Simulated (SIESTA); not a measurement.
## HfO2: 7 runs along one coordinate

System: HfO2 (Pca2₁, 12 atoms in the cell).
Method: Kohn-Sham DFT of a periodic cell, vdW-DF-cx, PseudoDojo 0.4 standard, converted to PSML, no spin polarisation (SIESTA 5.4.2).

The 7 runs differ only in the geometry, by an even scaling of the cell at fixed fractional positions. The structure derives from a Materials Project entry.

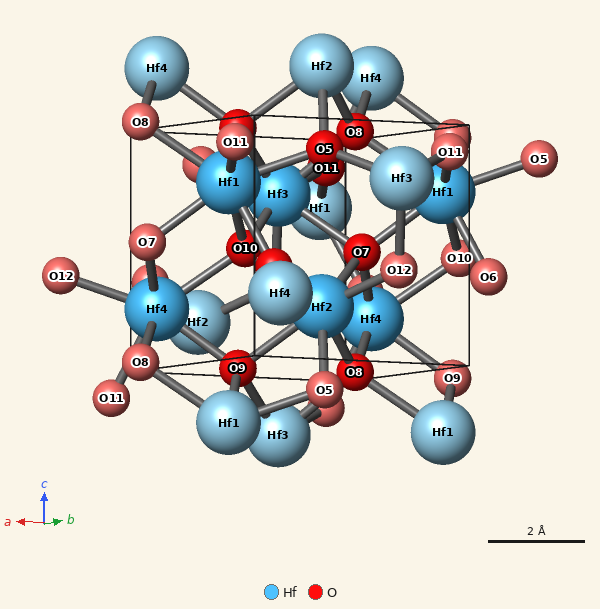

Figure 1. The structure of run 4 (ball-and-stick view of the cell of the calculation, seen at an oblique angle; neighbours outside the cell are drawn fainter; atoms are numbered from 1 in the order of the input). An atom can appear more than once, as a periodic image.

## Input of run 4
```
SystemName                      HfO2
SystemLabel                     HfO2
NumberOfSpecies                 2
NumberOfAtoms                   12
%block ChemicalSpeciesLabel
  1  72 Hf
  2   8 O
%endblock ChemicalSpeciesLabel

LatticeConstant                 1.0 Ang
%block LatticeVectors
     5.2194633600     0.0000000000     0.0000000000
     0.0000000000     5.0047636900     0.0000000000
     0.0000000000     0.0000000000     5.0326850500
%endblock LatticeVectors
AtomicCoordinatesFormat         Fractional
%block AtomicCoordinatesAndAtomicSpecies
     0.9669940000     0.7325208200     0.7414403500  1  Hf
     0.5330060000     0.7325208200     0.2414403500  1  Hf
     0.4669940000     0.2674791800     0.7414403500  1  Hf
     0.0330060000     0.2674791800     0.2414403500  1  Hf
     0.6321274500     0.9286454000     0.8792672600  2  O
     0.8678725500     0.9286454000     0.3792672600  2  O
     0.2339485200     0.5398830500     0.4922923900  2  O
     0.2660514800     0.5398830500     0.9922923900  2  O
     0.7660514800     0.4601169500     0.9922923900  2  O
     0.7339485200     0.4601169500     0.4922923900  2  O
     0.1321274500     0.0713546000     0.8792672600  2  O
     0.3678725500     0.0713546000     0.3792672600  2  O
%endblock AtomicCoordinatesAndAtomicSpecies

%block kgrid.MonkhorstPack
    4   0   0  0.0
    0   4   0  0.0
    0   0   4  0.0
%endblock kgrid.MonkhorstPack
XC.Functional                   VDW
XC.Authors                      BH
PAO.BasisSize                   DZP
PAO.EnergyShift                 0.003 Ry
Mesh.Cutoff                     800 Ry
OccupationFunction              FD
ElectronicTemperature           0.05 eV
MaxSCFIterations                120
SCF.MustConverge                false
SCF.Mixer.Method                Pulay
SCF.Mixer.Weight                0.25
SCF.Mixer.History               8
SCF.DM.Tolerance                5.0e-05
SCF.H.Tolerance                 1.0e-03 eV
WriteForces                     true
Charge.Mulliken                 end
%block PAO.Basis
  Hf 5
  n=5 0 2
    3.247 0.000
  n=6 0 2
    8.179 0.000
  n=5 1 2
    3.937 0.000
  n=6 1 1
    8.179
  n=5 2 2
    7.921 0.000
%endblock PAO.Basis
```

Command:
```bash
siesta HfO2.fdf > HfO2.out 2>&1
```

Run 5 differs from it as follows:
```diff
-     5.2194633600     0.0000000000     0.0000000000
-     0.0000000000     5.0047636900     0.0000000000
-     0.0000000000     0.0000000000     5.0326850500
+     5.2540303499     0.0000000000     0.0000000000
+     0.0000000000     5.0379087863     0.0000000000
+     0.0000000000     0.0000000000     5.0660150614
```

## Results, with one run withheld

| run | volume per atom (Å³) | free energy per atom, from the lowest run given (meV) | pressure (GPa) | gap on the mesh (eV) |
| --- | --- | --- | --- | --- |
| 1 | 10.298 | 67.57 | 25.98 | 4.49 |
| 2 | 10.517 | 37.08 | 18.76 | 4.41 |
| 3 | 10.736 | 15.95 | 12.27 | 4.34 |
| 4 | 10.955 | 3.27 | 6.40 | 4.27 |
| 5 | 11.175 | ? | ? | ? |
| 6 | 11.394 | 0.00 | −3.64 | 4.13 |
| 7 | 11.613 | 7.97 | −7.94 | 4.07 |

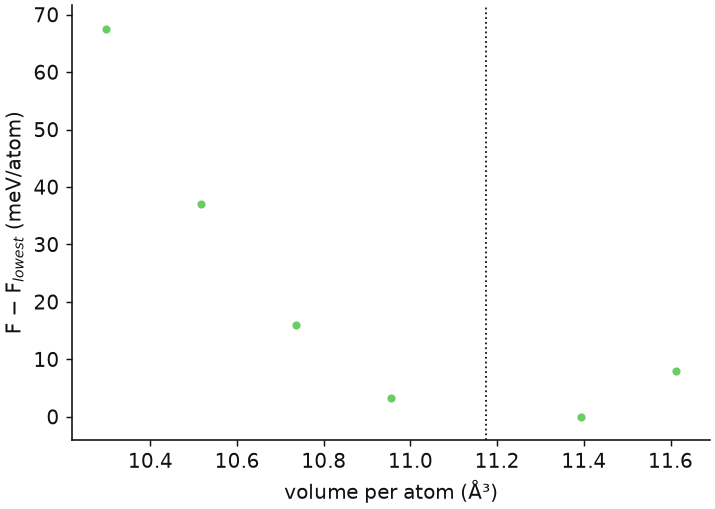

Figure 2. Free energy per atom of the runs given; the dotted line marks run 5.

What should run 5 give?

A cubic polynomial in V^(−2/3) (the Birch–Murnaghan form), fitted to the 6 runs given, misses them by at most 0.01 meV per atom. With x = V^(−2/3) − 0.20338 Å⁻², it reads F = 5.5765 + 3884.4 x + 5.0104e+05 x² + 3.9541e+05 x³ (meV per atom). At run 5 it gives −1.81 meV per atom, and the run itself gives −1.79. The slope of the fit gives a pressure −dF/dV of 1.10 GPa there, and the run prints 1.12 GPa. The fit has its minimum at 11.224 Å³ per atom, where V d²F/dV² gives 251 GPa. Cell shape and fractional positions are held, so this is the stiffness under even scaling; the relaxed bulk modulus wasn't computed. The gap on the mesh goes, without turning, from 4.49 eV in run 1 to 4.07 eV in run 7; run 5 has 4.20 eV. These are gaps of this functional on this mesh, which can miss the band edges; they aren't the measured gap.

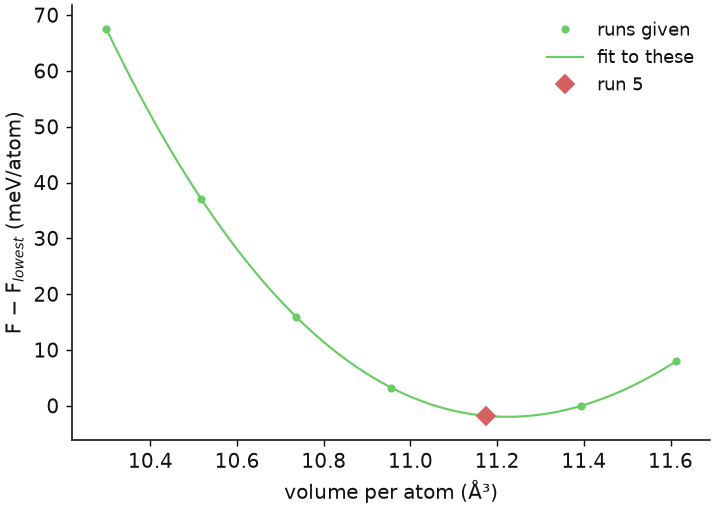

Figure 3. The fit and the withheld run.

## Some lines of the output (run 5)
```
[...]
outcell: Cell volume (Ang**3)        :    134.0940
stepf: Fermi-Dirac step function
siesta: Etot    =     -9726.260455
siesta: FreeEng =     -9726.260455
        iscf     Eharris(eV)        E_KS(eV)     FreeEng(eV)     dDmax    Ef(eV) dHmax(eV)
siesta: E_KS(eV) =            -9755.3761
siesta: E_KS - E_eggbox =     -9755.3761
siesta: Etot    =     -9755.376109
siesta: FreeEng =     -9755.376109
siesta:         Fermi =      -5.237859
siesta: Cell volume =        134.094002 Ang**3
    Orbital volume contribution        =           8.570371 eV
```

Notes on the run: xc_check: WARNING: Pseudopotential generated with GGA PBE functional. Points of doubt noted for this run: mulliken charges of long orbitals. Spin–orbit coupling is left out, which matters for Hf. With a small basis of atomic orbitals these values can differ much from converged plane-wave results.

Run times: 7 timed runs behind this (vdW-DF-cx single point; inputs of 12 atoms) took 3.5 to 4 min of wall time each (median 3.7 min), on one thread of AMD EPYC 9R45 (Zen 5). Launch command of the longest: `siesta < HfO2.fdf > HfO2.out 2>&1`. The hosts were shared with other jobs, which can slow a run.
